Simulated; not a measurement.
# V_Br in Na₃BrO: formation energy and charge states

A Br vacancy (V_Br) in Na₃BrO (Pm3̄m), in a supercell of 60 atoms. The total energies were computed with PBEsol. Formation energies are given with chemical potentials of the pure elements. For Br this is the Br-rich limit, where the defect costs the most; other conditions shift all charge states alike. The solid line is the lowest formation energy, dotted lines continue each charge state, and the slope is the charge.

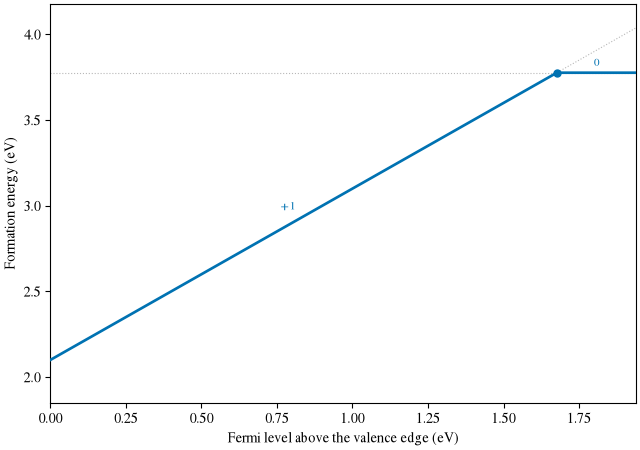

From the valence edge to the conduction edge the lowest charge state goes +1 → 0. The transition level is ε(+1/0) = 1.68 eV above the valence edge.

| charge state | formation energy at the valence edge (eV) | at the conduction edge (eV) |
| --- | --- | --- |
| +1 | 2.10 | 4.04 |
| 0 | 3.78 | 3.78 |

Charge states from +1 to −1 were run. In charge state −1 carriers would sit in a band of the host, so it is left out. Charged states carry corrections for the periodic images and the potential's zero, of up to 0.02 eV. The gap of 1.94 eV is that of PBEsol, which is as a rule too small; with a hybrid functional levels can move by several tenths of an eV too. The host's structure is taken as given; whether Na₃BrO has it at room conditions isn't tested.

Wall times in the study that this comes from, which may hold more runs than are used here, all on 4 threads of Arm Neoverse V1, shared host:

| run | level | formula | atoms | charge | k-mesh | cutoff | runs | wall time |
| --- | --- | --- | --- | --- | --- | --- | --- | --- |
| relaxation of atoms | PBEsol | Na36Br11O12 | 59 | -1 | 1×1×1 | 420 eV | 1 | 57 s |
| relaxation of atoms | PBEsol, spin-polarised | Na36Br11O12 | 59 | 0 | 1×1×1 | 420 eV | 1 | 2 min |
| relaxation of atoms | PBEsol | Na36Br11O12 | 59 | +1 | 1×1×1 | 420 eV | 1 | 60 s |
| relaxation of atoms | PBEsol, spin-polarised | Na36Br11O12 | 59 | -1 | 1×1×1 | 420 eV | 1 | 2.2 min |
| SCF | PBEsol | Na3BrO | 15 | 0 | 1×2×2 | 420 eV | 1 | 2.4 s |
| SCF and bands | PBEsol | Na3BrO | 5 | 0 | 6×6×6 | 420 eV | 2 | 1.9 s each |
| SCF, from a saved state | PBEsol | Na36Br11O12 | 59 | -1 | 2×2×2 | 420 eV | 1 | 1.7 min |
| SCF, from a saved state | PBEsol, spin-polarised | Na36Br11O12 | 59 | 0 | 2×2×2 | 420 eV | 3 | 3.4 to 3.6 min each |
| SCF and fields at the nuclei, from a saved state | PBEsol, spin-polarised | Na36Br11O12 | 59 | 0 | 2×2×2 | 420 eV | 1 | 3.8 min |
| SCF, from a saved state | PBEsol | Na36Br11O12 | 59 | +1 | 2×2×2 | 420 eV | 1 | 1.9 min |
| SCF and fields at the nuclei, from a saved state | PBEsol, spin-polarised | Na36Br11O12 | 59 | -1 | 2×2×2 | 420 eV | 1 | 4.1 min |
| SCF | PBEsol | Na3BrO | 15 | 0 | 2×4×4 | 420 eV | 1 | 4.5 s |
| place-levels (post-processing) | PBEsol | Na36Br11O12 | 59 | 0 | – | – | 1 | 0.49 s |

Each time is that of one step. Some steps read the files of earlier runs, which need not all be listed here.
